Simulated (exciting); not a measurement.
**Si: density, localisation and related maps**

```
Si
1.0
     2.62054    0.00000    0.00000
    -1.31027    2.26946    0.00000
     0.00000    0.00000    2.46635
Si
1
Cartesian
  0.0000 0.0000 0.0000
```

Space group P6/mmm; a structure from a database of computed crystals, not necessarily the ambient phase.

Theory: Kohn-Sham DFT of a periodic cell, PBEsol, all-electron LAPW+lo, shipped species files (exciting sodium).

The calculation treats all electrons.

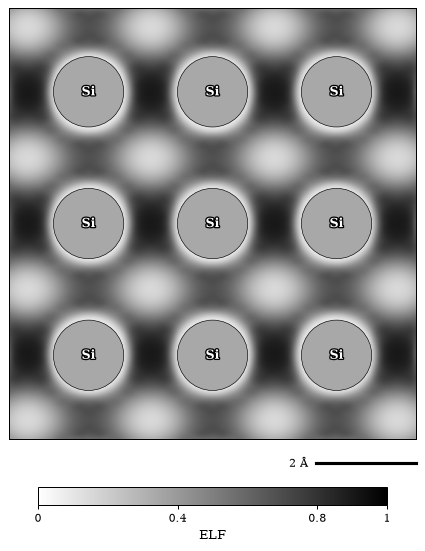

Figure 1. ELF on the (11̄0) plane of the conventional cell. Grey discs cover the atomic cores.

What does the map show?

- The section cuts through Si sites.
- Si–Si (2.47 Å): the ELF peaks at about 0.90 between the atoms; a shared electron pair.

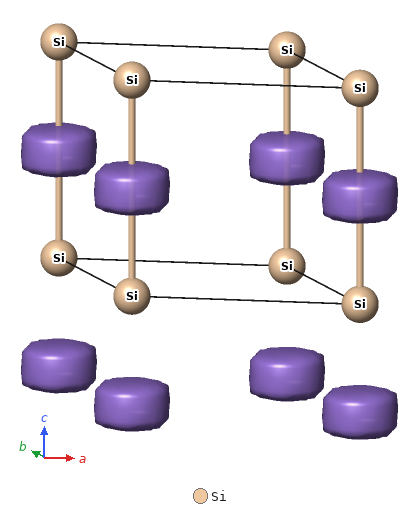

Figure 2. Isosurface of the ELF at 0.8 (purple), seen slightly off an axis. Only the valence region is drawn (cores and ρ < 0.01 e/Å³ removed). Sticks mark near contacts.

Where are the electrons localised?

The surface consists of one region between bonded Si–Si atoms (shared pairs), counted in one cell of 1 atoms. Regions shared between cells count once.

The PBEsol single point behind this took 17 s of wall time on one thread of Arm Neoverse V2. Launch command: `OMP_NUM_THREADS=1 exciting_smp`. The host was shared, so the time is rough.
